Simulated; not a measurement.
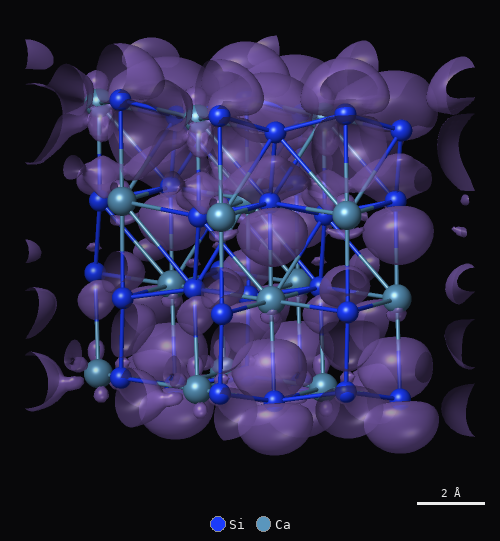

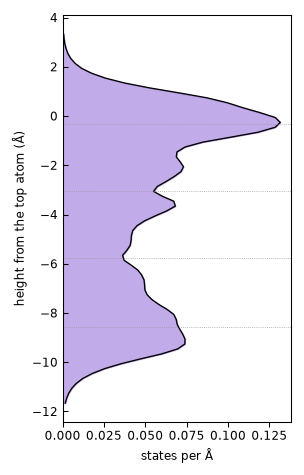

Density of all states between +0.25 and +0.50 eV (zero: the Fermi level) of CaSi2(011) (P-3m1 bulk, 4 atomic planes (those closer than 0.6 Å count as one), 9 Å, Si2Ca-terminated): purple isosurface at 3.6 × 10⁻³ e/Å³, seen from the side, and the full density summed over planes, the part near the nuclei included (dotted lines mark the atomic planes).

The first picture shows the smooth PAW orbitals' density alone; the shares below count all of it.

Theory: DFT PBEsol, scalar-relativistic, plane waves, PAW. Cutoff 420 eV, 16 × 10 k-points, Gaussian smearing 0.1 eV, dipole correction. The slab is a cut without reconstruction beyond its cell, at the source's lattice constants, with its lower half held fixed and the rest relaxed. No spin polarisation. The run warns that the functional's potential is rough in the thin density of the vacuum, where the tip is; weak contrasts and barriers may feel it.

Question: Where in the slab do these states sit?

Answer: The window holds 0.8 states per cell. Shares by plane (space cut midway between planes), top to bottom: CaSi2 38 %, CaSi2 21 %, CaSi2 15 %, CaSi2 25 %; the outer planes' shares include the vacuum, and density in a gap between layers is shared out between the planes on either side.

Time and hardware: of two timed runs behind this (inputs of 12 atoms), the shorter took 14 min of wall time and the longer 15 min, on one thread of Arm Neoverse N1. Among them: PBEsol relaxation, 15 min. Launch command: `dft run input.yaml --threads 1 --pin off --max-ram 2211MiB --backend cpu --events-out ev --progress --plain --runs-dir out`. The hosts were shared, so the times are rough. The program was a development build.
